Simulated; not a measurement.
## C2H6O2: single-point calculation

The run: single-point calculation of C2H6O2. Method and program: RKS wB97M-V/def2-TZVPPD.

The geometry: rigid move from PBE0-D4/def2-TZVP.

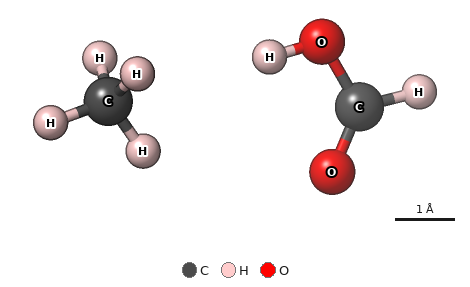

The structure as given in the input (ball-and-stick view, seen at a tilt). Bond lengths as drawn: C–H 1.09 to 1.10 Å, C–O 1.20 to 1.33 Å and H–O 0.97 Å.

Summary

- outcome: converged
- total energy: −6266.4109 eV
- SCF solution under orbital rotations: stable
- hardware: 4 threads of Intel Xeon @ 2.90GHz, 163 GiB of memory available, shared host
- wall time: 7 s (CPU time 23 s)
- peak memory: 0.57 GiB

Input file
```yaml
crystal:
  periodic: [false, false, false]
  atoms:
    - {symbol: C, position_ang: [-0.189169, -0.160971, -1.784134]}
    - {symbol: H, position_ang: [-0.355282, 0.073358, -2.834874]}
    - {symbol: H, position_ang: [-0.274452, 0.753563, -1.195896]}
    - {symbol: H, position_ang: [0.810097, -0.586178, -1.675626]}
    - {symbol: H, position_ang: [-0.941608, -0.885117, -1.466491]}
    - {symbol: O, position_ang: [0.358966, -0.705802, 2.103295]}
    - {symbol: C, position_ang: [0.256283, 0.474551, 2.714051]}
    - {symbol: O, position_ang: [0.021530, 1.514717, 2.173894]}
    - {symbol: H, position_ang: [0.209870, -0.561251, 1.154874]}
    - {symbol: H, position_ang: [0.420179, 0.351348, 3.794129]}
basis:
  gaussian: {orbitals: "def2-TZVPPD.json"}
hamiltonian: {xc: {name: wB97M-V}}
```

Run as:
```bash
dft run in.yaml --threads 4 --pin off --events-out ev --progress --plain --max-ram 9574MiB
```

Output
```
Functional definition: wB97M-V
  name "wB97M-V"
  cite "Mardirossian & Head-Gordon, J. Chem. Phys. 144, 214110 (2016) doi:10.1063/1.4952647"
  cite "Becke, J. Chem. Phys. 107, 8554 (1997) doi:10.1063/1.475007"
  cite "Vydrov & Van Voorhis, J. Chem. Phys. 133, 244103 (2010) doi:10.1063/1.3521275"
  # Of w^i u^j: cxij and so on, Table III.
  parameter omega = 0.3/bohr
  parameter cx = 0.15
  parameter cx01 = 1.007
  parameter cx10 = 0.259
  parameter css00 = 0.443
  parameter css04 = -1.437
  parameter css10 = -4.535
  parameter css20 = -3.390
  parameter css43 = 4.278
  parameter cos00 = 1.000
  parameter cos10 = 1.358
  parameter cos20 = 2.924
  parameter cos21 = -8.812
  parameter cos60 = -1.390
  parameter cos61 = 9.142
  parameter b = 6.0
  parameter c = 0.01
  gx(w, u) = 1 - cx + cx01*u + cx10*w
  gss(w, u) = css00 + css04*u^4 + css10*w + css20*w^2 + css43*w^4*u^3
  gos(w, u) = cos00 + cos10*w + (cos20 + cos21*u)*w^2 + (cos60 + cos61*u)*w^6
  exchange = spin_sum(e_x_unif_sr(omega)*gx(b97_w, b97_u_x)) + cx*exact_x_sr(omega) + exact_x_lr(omega)
  correlation = spin_sum(e_c_pw_mod_same_spin*gss(b97_w, b97_u_same))
      + integral(e_c_pw_mod_opposite_spin*gos(b97_w_opposite, b97_u_opposite)) + vv10(b, c)
1070 factors; their error is unknown
354 factors; integrals over basis functions are off by at most 2.0e-5 eV
mean field evaluation 1: about -6259.9703 eV, gradient 6.1e1 eV
mean field evaluation 2: about -6260.1010 eV, gradient 6.3e1 eV
mean field evaluation 4: about -6266.4006 eV, gradient 2.9e0 eV
mean field evaluation 8: about -6266.4235 eV, gradient 4.9e-2 eV
mean field evaluation 16: about -6266.4109 eV, gradient 5.0e-5 eV
mean field -6266.41085131 eV, -230.2863512597 hartree, gradient 9.2e-6 eV, S^2 0.000000; 0 other end points of the search recorded, 0 dependent functions left out
reference -6266.41091979 eV, -230.2863537765 hartree; 17, 17 occupied and 239, 239 virtual orbitals, 1070 factors
Total energy: -6266.41091979 eV, -230.2863537765 hartree
```
